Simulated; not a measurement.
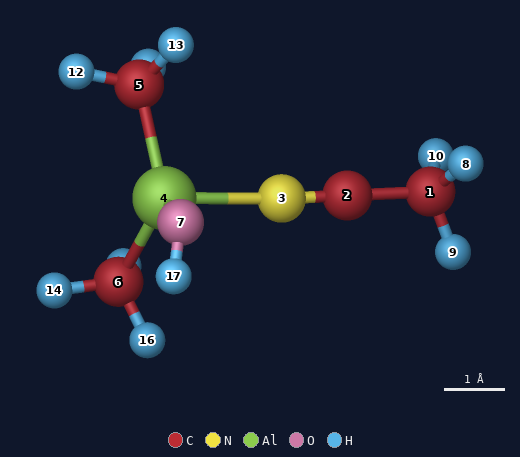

The starting structure (ball-and-stick view, seen at a tilt; atoms are numbered from 1 in the order of the input). Sticks mark near contacts. Bond lengths as drawn: Al–C 1.96 to 1.97 Å, Al–N 2.07 Å, Al–O 1.73 Å, C–C 1.44 Å, C–H 1.09 to 1.10 Å, C–N 1.14 Å and H–O 0.95 Å.

C₄H₁₀AlNO: molecular dynamics (part 1 of 4)

C₄H₁₀AlNO, SMILES CC#[N+][Al-]([CH3])([CH3])[OH], computed with RKS BLYP/def2-SVP.

The geometry comes from this level: PBE0-D4/def2-TZVP. Figures and captions count atoms from 1; the log counts them from 0 in places.

### The program's output
```
Functional definition: BLYP
  name "BLYP"
  cite "Becke, Phys. Rev. A 38, 3098 (1988) doi:10.1103/PhysRevA.38.3098"
  cite "Lee, Yang & Parr, Phys. Rev. B 37, 785 (1988) doi:10.1103/PhysRevB.37.785"
  parameter beta = 0.0042
  parameter a = 0.04918
  parameter b = 0.132
  parameter c = 0.2533
  parameter d = 0.349
  exchange = b88_x(beta = beta)
  correlation = lyp_c(a = a, b = b, c = c, d = d)
1720 factors; their error is unknown
mean field evaluation 1: about -14406.7981 eV, gradient 1.1e2 eV
mean field evaluation 2: about -14216.4902 eV, gradient 2.4e2 eV
mean field evaluation 4: about -14435.0129 eV, gradient 1.7e1 eV
mean field evaluation 8: about -14435.7574 eV, gradient 3.0e-1 eV
mean field evaluation 16: about -14435.6874 eV, gradient 2.1e-3 eV
mean field -14435.68735611 eV, -530.5017254767 hartree, gradient 2.3e-5 eV, S^2 0.000000; 0 other end points of the search recorded, 0 dependent functions left out
the calculation of the forces begins
reference -14435.68779464 eV, -530.5017415925 hartree; 31, 31 occupied and 121, 121 virtual orbitals, 1720 factors
md step     0: t =     0.00 fs  T =   658.8 K  F+E_penalty+E_count = -14435.68735611 eV  E_kin = 1.447712 eV  (32 SCF iters)
these checks for a lower state are left out or cut short: starts, cluster_reference, orbital_swaps, neighbouring_geometries, increment
1720 factors; their error is unknown
mean field -14435.63583959 eV, -530.4998322797 hartree, gradient 1.4e-5 eV, S^2 0.000000; 0 other end points of the search recorded, 0 dependent functions left out
the calculation of the forces begins
reference -14435.63627730 eV, -530.4998483650 hartree; 31, 31 occupied and 121, 121 virtual orbitals, 1720 factors
md step     1: t =     0.50 fs  T =   635.6 K  F+E_penalty+E_count = -14435.63583959 eV  E_kin = 1.396580 eV  (33 SCF iters)
[... from here on the SCF iterations and repeated set-up lines of each step are left out, up to the last step ...]
md step     2: t =     1.00 fs  T =   603.2 K  F+E_penalty+E_count = -14435.55218471 eV  E_kin = 1.325386 eV  (34 SCF iters)
md step     3: t =     1.50 fs  T =   585.4 K  F+E_penalty+E_count = -14435.45864891 eV  E_kin = 1.286408 eV  (33 SCF iters)
md step     4: t =     2.00 fs  T =   572.0 K  F+E_penalty+E_count = -14435.37350768 eV  E_kin = 1.256854 eV  (32 SCF iters)
md step     5: t =     2.50 fs  T =   528.9 K  F+E_penalty+E_count = -14435.31055733 eV  E_kin = 1.162137 eV  (33 SCF iters)
md step     6: t =     3.00 fs  T =   502.8 K  F+E_penalty+E_count = -14435.26987191 eV  E_kin = 1.104888 eV  (34 SCF iters)
md step     7: t =     3.50 fs  T =   471.4 K  F+E_penalty+E_count = -14435.24046890 eV  E_kin = 1.035869 eV  (33 SCF iters)
md step     8: t =     4.00 fs  T =   481.6 K  F+E_penalty+E_count = -14435.21297790 eV  E_kin = 1.058257 eV  (34 SCF iters)
md step     9: t =     4.50 fs  T =   441.8 K  F+E_penalty+E_count = -14435.18192184 eV  E_kin = 0.970804 eV  (33 SCF iters)
md step    10: t =     5.00 fs  T =   418.0 K  F+E_penalty+E_count = -14435.15211940 eV  E_kin = 0.918517 eV  (34 SCF iters)
md step    11: t =     5.50 fs  T =   384.4 K  F+E_penalty+E_count = -14435.13189690 eV  E_kin = 0.844705 eV  (33 SCF iters)
md step    12: t =     6.00 fs  T =   371.5 K  F+E_penalty+E_count = -14435.12520124 eV  E_kin = 0.816347 eV  (33 SCF iters)
md step    13: t =     6.50 fs  T =   379.8 K  F+E_penalty+E_count = -14435.13472897 eV  E_kin = 0.834481 eV  (34 SCF iters)
md step    14: t =     7.00 fs  T =   400.6 K  F+E_penalty+E_count = -14435.15818869 eV  E_kin = 0.880232 eV  (33 SCF iters)
md step    15: t =     7.50 fs  T =   421.0 K  F+E_penalty+E_count = -14435.18394655 eV  E_kin = 0.925079 eV  (34 SCF iters)
md step    16: t =     8.00 fs  T =   421.5 K  F+E_penalty+E_count = -14435.20361285 eV  E_kin = 0.926253 eV  (34 SCF iters)
md step    17: t =     8.50 fs  T =   408.5 K  F+E_penalty+E_count = -14435.21682383 eV  E_kin = 0.897645 eV  (33 SCF iters)
md step    18: t =     9.00 fs  T =   405.7 K  F+E_penalty+E_count = -14435.22808250 eV  E_kin = 0.891551 eV  (33 SCF iters)
md step    19: t =     9.50 fs  T =   412.5 K  F+E_penalty+E_count = -14435.24097962 eV  E_kin = 0.906328 eV  (32 SCF iters)
md step    20: t =    10.00 fs  T =   414.9 K  F+E_penalty+E_count = -14435.26281135 eV  E_kin = 0.911608 eV  (33 SCF iters)
md step    21: t =    10.50 fs  T =   444.7 K  F+E_penalty+E_count = -14435.30435247 eV  E_kin = 0.977254 eV  (33 SCF iters)
md step    22: t =    11.00 fs  T =   481.3 K  F+E_penalty+E_count = -14435.34992731 eV  E_kin = 1.057691 eV  (34 SCF iters)
md step    23: t =    11.50 fs  T =   509.0 K  F+E_penalty+E_count = -14435.36937320 eV  E_kin = 1.118432 eV  (34 SCF iters)
md step    24: t =    12.00 fs  T =   490.1 K  F+E_penalty+E_count = -14435.33944726 eV  E_kin = 1.077055 eV  (33 SCF iters)
md step    25: t =    12.50 fs  T =   450.0 K  F+E_penalty+E_count = -14435.26815825 eV  E_kin = 0.988733 eV  (33 SCF iters)
md step    26: t =    13.00 fs  T =   418.0 K  F+E_penalty+E_count = -14435.18491948 eV  E_kin = 0.918576 eV  (34 SCF iters)
md step    27: t =    13.50 fs  T =   371.3 K  F+E_penalty+E_count = -14435.12417892 eV  E_kin = 0.815965 eV  (34 SCF iters)
md step    28: t =    14.00 fs  T =   377.8 K  F+E_penalty+E_count = -14435.10539221 eV  E_kin = 0.830242 eV  (33 SCF iters)
md step    29: t =    14.50 fs  T =   387.8 K  F+E_penalty+E_count = -14435.12038848 eV  E_kin = 0.852056 eV  (33 SCF iters)
md step    30: t =    15.00 fs  T =   411.0 K  F+E_penalty+E_count = -14435.14771005 eV  E_kin = 0.903169 eV  (34 SCF iters)
md step    31: t =    15.50 fs  T =   417.5 K  F+E_penalty+E_count = -14435.16049804 eV  E_kin = 0.917384 eV  (34 SCF iters)
md step    32: t =    16.00 fs  T =   416.0 K  F+E_penalty+E_count = -14435.14527911 eV  E_kin = 0.914146 eV  (33 SCF iters)
md step    33: t =    16.50 fs  T =   422.5 K  F+E_penalty+E_count = -14435.10194245 eV  E_kin = 0.928371 eV  (34 SCF iters)
md step    34: t =    17.00 fs  T =   408.3 K  F+E_penalty+E_count = -14435.04165237 eV  E_kin = 0.897243 eV  (33 SCF iters)
md step    35: t =    17.50 fs  T =   397.9 K  F+E_penalty+E_count = -14434.97681789 eV  E_kin = 0.874307 eV  (34 SCF iters)
md step    36: t =    18.00 fs  T =   375.8 K  F+E_penalty+E_count = -14434.91261914 eV  E_kin = 0.825685 eV  (34 SCF iters)
md step    37: t =    18.50 fs  T =   348.4 K  F+E_penalty+E_count = -14434.86319818 eV  E_kin = 0.765539 eV  (34 SCF iters)
md step    38: t =    19.00 fs  T =   333.2 K  F+E_penalty+E_count = -14434.84167937 eV  E_kin = 0.732132 eV  (34 SCF iters)
md step    39: t =    19.50 fs  T =   329.7 K  F+E_penalty+E_count = -14434.84793033 eV  E_kin = 0.724406 eV  (33 SCF iters)
md step    40: t =    20.00 fs  T =   324.4 K  F+E_penalty+E_count = -14434.88047208 eV  E_kin = 0.712868 eV  (34 SCF iters)
md step    41: t =    20.50 fs  T =   357.1 K  F+E_penalty+E_count = -14434.93637020 eV  E_kin = 0.784801 eV  (33 SCF iters)
md step    42: t =    21.00 fs  T =   373.0 K  F+E_penalty+E_count = -14435.01130294 eV  E_kin = 0.819706 eV  (34 SCF iters)
md step    43: t =    21.50 fs  T =   407.6 K  F+E_penalty+E_count = -14435.09412670 eV  E_kin = 0.895729 eV  (34 SCF iters)
md step    44: t =    22.00 fs  T =   461.0 K  F+E_penalty+E_count = -14435.16593598 eV  E_kin = 1.013111 eV  (34 SCF iters)
md step    45: t =    22.50 fs  T =   507.9 K  F+E_penalty+E_count = -14435.20726397 eV  E_kin = 1.115980 eV  (34 SCF iters)
md step    46: t =    23.00 fs  T =   498.4 K  F+E_penalty+E_count = -14435.19969482 eV  E_kin = 1.095106 eV  (34 SCF iters)
md step    47: t =    23.50 fs  T =   476.4 K  F+E_penalty+E_count = -14435.15289685 eV  E_kin = 1.046916 eV  (32 SCF iters)
md step    48: t =    24.00 fs  T =   440.3 K  F+E_penalty+E_count = -14435.10053181 eV  E_kin = 0.967504 eV  (34 SCF iters)
md step    49: t =    24.50 fs  T =   430.3 K  F+E_penalty+E_count = -14435.06762969 eV  E_kin = 0.945514 eV  (34 SCF iters)
these checks for a lower state are left out or cut short: starts, cluster_reference, orbital_swaps, neighbouring_geometries, increment
1720 factors; their error is unknown
mean field evaluation 416: about -14435.0703 eV, gradient 1.6e-5 eV
mean field -14435.07030767 eV, -530.4790493647 hartree, gradient 1.6e-5 eV, S^2 0.000000; 0 other end points of the search recorded, 0 dependent functions left out
the calculation of the forces begins
reference -14435.07075203 eV, -530.4790656946 hartree; 31, 31 occupied and 121, 121 virtual orbitals, 1720 factors
1720 factors; their error is unknown
mean field -14435.07030767 eV, -530.4790493647 hartree, gradient 1.6e-5 eV, S^2 0.000000; 1 other end points of the search recorded, 0 dependent functions left out
the calculation of the forces begins
reference -14435.07075203 eV, -530.4790656946 hartree; 31, 31 occupied and 121, 121 virtual orbitals, 1720 factors
md step    50: t =    25.00 fs  T =   418.4 K  F+E_penalty+E_count = -14435.07030767 eV  E_kin = 0.919422 eV  (34 SCF iters)
```

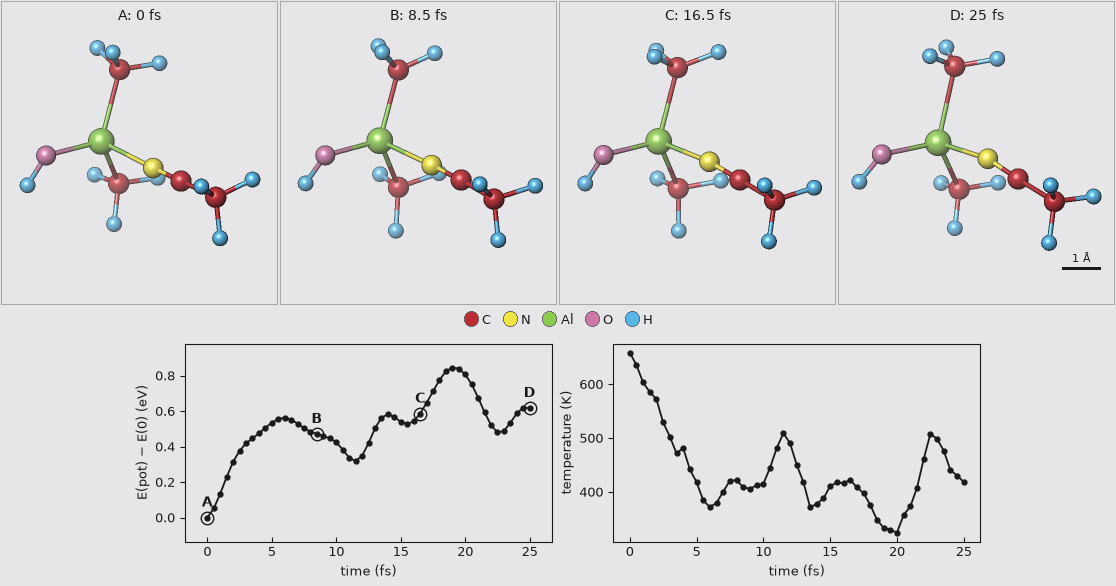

Frames of the molecular dynamics (ball-and-stick, seen at a tilt) above the curves, on which the letters mark them. The trajectory kept here has 51 frames over 25 fs. The temperature starts at 659 K, ranges from 324 to 659 K and averages 406 K over the second half. The potential energy ends 0.617 eV above its first value. After an unweighted best fit of the last frame on the first, the root-mean-square displacement is 0.29 Å, and H13 has moved furthest (0.57 Å).

```
Total energy: -14435.07075203 eV, -530.4790656946 hartree
Atom 0 at     2.831383    -0.421118     1.905781 Å, force    -0.724464     0.909515    -0.294341 eV/Å
Atom 1 at     1.634790    -0.158367     1.016524 Å, force     1.745034    -0.082228     0.495884 eV/Å
Atom 2 at     0.802918     0.130071     0.249134 Å, force    -0.092306    -0.223162     1.021620 eV/Å
Atom 3 at    -1.031003     0.509108    -0.599865 Å, force     0.231361     0.233183    -1.069902 eV/Å
Atom 4 at    -0.341720    -0.218768    -2.420575 Å, force     0.014421    -2.371425     3.423927 eV/Å
Atom 5 at    -2.348373    -0.391781     0.642227 Å, force    -0.901698     0.552376    -2.378030 eV/Å
Atom 6 at    -0.880037     2.285462    -0.635167 Å, force    -0.452958    -0.227838     0.274442 eV/Å
Atom 7 at     3.776464     0.032698     1.531771 Å, force    -0.394489     0.216163    -0.281910 eV/Å
Atom 8 at     2.664076    -0.031282     2.930459 Å, force    -0.213418     0.177565    -0.108607 eV/Å
Atom 9 at     3.058449    -1.468621     2.035363 Å, force    -0.175115    -1.086914    -0.156717 eV/Å
Atom 10 at     0.334064    -1.152267    -2.303896 Å, force    -0.455734     1.321195    -0.207276 eV/Å
Atom 11 at    -1.146354    -0.528498    -3.018077 Å, force    -1.674964    -0.519331    -1.500823 eV/Å
Atom 12 at     0.108758     0.635911    -2.805199 Å, force     1.502861     1.800536    -1.242119 eV/Å
Atom 13 at    -3.429391    -0.466926     0.294363 Å, force     0.744629     0.267053    -0.086306 eV/Å
Atom 14 at    -2.049735    -1.407603     0.734753 Å, force     0.573636    -1.736759     0.228784 eV/Å
Atom 15 at    -2.411341     0.003097     1.614233 Å, force     0.045095     0.951409     2.047845 eV/Å
Atom 16 at    -1.507746     2.824976    -0.111245 Å, force     0.228109    -0.181340    -0.166471 eV/Å
Dipole moment:     1.000943    -0.355272     1.125424 e Å
```

### Trajectory as extended XYZ (Å, eV, eV/Å), 46 of the 51 frames kept, from step=0 to step=50
```
17
Properties=species:S:1:pos:R:3:forces:R:3 step=0 time_fs=0.0 energy=-14435.68736 temperature=658.8
C     2.8448   -0.2881    1.8798   -0.0579   0.0148  -0.0358
C     1.6414   -0.0761    1.1132    1.8119  -0.3500   1.1720
N     0.6902    0.0963    0.5031   -2.1989   0.3752  -1.4167
Al   -0.9556    0.4692   -0.6906   -0.0646  -0.2945  -0.0083
C    -0.3385   -0.4057   -2.3375   -0.0650   0.1378   0.2785
C    -2.3703   -0.3545    0.4080    0.2428   0.0997  -0.1580
O    -0.8844    2.1981   -0.7376    0.4823   0.1880  -0.5355
H     3.6131    0.4153    1.5552    0.4495   0.3470  -0.1277
H     2.6392   -0.1326    2.9400   -0.0456   0.0682   0.5768
H     3.2029   -1.3074    1.7280    0.2390  -0.5269  -0.0412
H    -0.0868   -1.4608   -2.1835    0.1331  -0.5302   0.0485
H    -1.1116   -0.3752   -3.1127   -0.3945   0.0140  -0.3825
H     0.5455    0.0884   -2.7538    0.4429   0.2363  -0.2144
H    -3.3502   -0.2654   -0.0741   -0.4955   0.0375  -0.2368
H    -2.1959   -1.4249    0.5648    0.0621  -0.5370   0.0953
H    -2.4619    0.1067    1.3976   -0.0688   0.2139   0.5034
H    -1.4408    2.7161   -0.1597   -0.4727   0.5062   0.4824
17
Properties=species:S:1:pos:R:3:forces:R:3 step=1 time_fs=0.5 energy=-14435.63584 temperature=635.6
C     2.8420   -0.2894    1.8775   -0.1062   0.4670   0.3651
C     1.6457   -0.0794    1.1100    1.3733  -0.3037   0.9983
N     0.6930    0.0947    0.4991   -1.9739   0.3430  -1.2877
Al   -0.9573    0.4701   -0.6912   -0.1214  -0.3144   0.0959
C    -0.3393   -0.3983   -2.3362   -0.0935  -0.8180   0.5908
C    -2.3714   -0.3548    0.4176    0.0534   0.3727  -0.7512
O    -0.8818    2.1988   -0.7348    0.7684  -0.0812  -0.8174
H     3.6075    0.4115    1.5408    0.4862   0.3364  -0.0644
H     2.6447   -0.1447    2.9484   -0.0411   0.1551   0.3111
H     3.1919   -1.2972    1.7441    0.4497  -1.0659  -0.1972
H    -0.0748   -1.4770   -2.2075    0.0107   0.1586   0.0442
H    -1.1003   -0.3812   -3.1113   -0.6762   0.0587  -0.5806
H     0.5232    0.0996   -2.7557    0.8810   0.4643  -0.3699
H    -3.3543   -0.2843   -0.0751   -0.3312   0.1058  -0.1465
H    -2.1952   -1.4146    0.5499    0.1906  -0.9806   0.2279
H    -2.4688    0.0997    1.3979   -0.1098   0.3288   0.8206
H    -1.4412    2.7120   -0.1695   -0.7601   0.7735   0.7608
17
Properties=species:S:1:pos:R:3:forces:R:3 step=2 time_fs=1.0 energy=-14435.55219 temperature=603.2
C     2.8394   -0.2903    1.8753   -0.1073   0.8833   0.7901
C     1.6503   -0.0826    1.1075    0.8465  -0.2372   0.7516
N     0.6959    0.0933    0.4945   -1.6747   0.2947  -1.1063
Al   -0.9589    0.4712   -0.6920   -0.1785  -0.3388   0.2043
C    -0.3402   -0.3910   -2.3346   -0.1038  -1.6348   0.7583
C    -2.3724   -0.3551    0.4271   -0.1849   0.5639  -1.2346
O    -0.8788    2.1993   -0.7319    0.9674  -0.2496  -0.9947
H     3.6034    0.4078    1.5261    0.4958   0.3063   0.0133
H     2.6476   -0.1560    2.9583   -0.0179   0.2354   0.0001
H     3.1819   -1.2891    1.7593    0.6346  -1.5477  -0.3245
H    -0.0633   -1.4931   -2.2306   -0.0975   0.7690   0.0703
H    -1.0915   -0.3874   -3.1115   -0.8784   0.0939  -0.7076
H     0.5044    0.1125   -2.7586    1.2076   0.6363  -0.4856
H    -3.3609   -0.3039   -0.0760   -0.1050   0.1775  -0.0189
H    -2.1943   -1.4088    0.5353    0.2977  -1.2792   0.3353
H    -2.4760    0.0943    1.4022   -0.1411   0.3775   1.0149
H    -1.4446    2.7088   -0.1787   -0.9606   0.9495   0.9342
17
Properties=species:S:1:pos:R:3:forces:R:3 step=3 time_fs=1.5 energy=-14435.45865 temperature=585.4
C     2.8368   -0.2909    1.8734   -0.0031   1.2424   1.1450
C     1.6551   -0.0856    1.1053    0.2311  -0.1461   0.4397
N     0.6986    0.0926    0.4894   -1.2915   0.2267  -0.8690
Al   -0.9602    0.4723   -0.6928   -0.2438  -0.3559   0.3197
C    -0.3413   -0.3842   -2.3326   -0.1208  -2.3107   0.7749
C    -2.3736   -0.3552    0.4365   -0.3893   0.6276  -1.5693
O    -0.8757    2.2000   -0.7289    1.0337  -0.2855  -1.0345
H     3.6013    0.4062    1.5115    0.4424   0.2130   0.1189
H     2.6494   -0.1671    2.9682    0.0045   0.3175  -0.2862
H     3.1716   -1.2844    1.7734    0.7843  -1.9175  -0.4233
H    -0.0524   -1.5086   -2.2537   -0.1878   1.2870   0.1239
H    -1.0841   -0.3938   -3.1143   -0.9995   0.1236  -0.7519
H     0.4876    0.1264   -2.7622    1.4453   0.7614  -0.5649
H    -3.3679   -0.3236   -0.0768    0.1097   0.2564   0.1119
H    -2.1924   -1.4075    0.5201    0.3719  -1.3932   0.4191
H    -2.4831    0.0895    1.4105   -0.1603   0.3599   1.0788
H    -1.4509    2.7068   -0.1853   -1.0268   0.9935   0.9673
17
Properties=species:S:1:pos:R:3:forces:R:3 step=4 time_fs=2.0 energy=-14435.37351 temperature=572.0
C     2.8338   -0.2912    1.8719    0.2394   1.4600   1.4132
C     1.6602   -0.0886    1.1031   -0.4938  -0.0269   0.0565
N     0.7009    0.0926    0.4840   -0.8104   0.1354  -0.5684
Al   -0.9613    0.4734   -0.6935   -0.3153  -0.3594   0.4420
C    -0.3427   -0.3778   -2.3306   -0.1615  -2.8438   0.6414
C    -2.3751   -0.3553    0.4458   -0.5322   0.5464  -1.7610
O    -0.8727    2.2010   -0.7258    0.9523  -0.1947  -0.9408
H     3.6010    0.4058    1.4969    0.3394   0.0714   0.2442
H     2.6519   -0.1778    2.9773    0.0124   0.4049  -0.5225
H     3.1620   -1.2836    1.7874    0.8739  -2.1094  -0.4952
H    -0.0419   -1.5222   -2.2767   -0.2625   1.7056   0.1973
H    -1.0799   -0.4001   -3.1192   -1.0223   0.1522  -0.7004
H     0.4728    0.1411   -2.7663    1.5936   0.8423  -0.6114
H    -3.3742   -0.3420   -0.0771    0.2903   0.3310   0.2291
H    -2.1889   -1.4111    0.5051    0.4005  -1.2990   0.4870
H    -2.4914    0.0860    1.4220   -0.1603   0.2823   1.0253
H    -1.4586    2.7071   -0.1885   -0.9433   0.9017   0.8636
```

Timing: the run behind this (17 atoms in its input) took 1.7 min (wall time) on 4 threads of Arm Neoverse V1. The command was `dft run in.yaml --threads 4 --pin off --events-out ev --progress --plain --max-ram 11315MiB`. The host was shared, and the program was a development build.
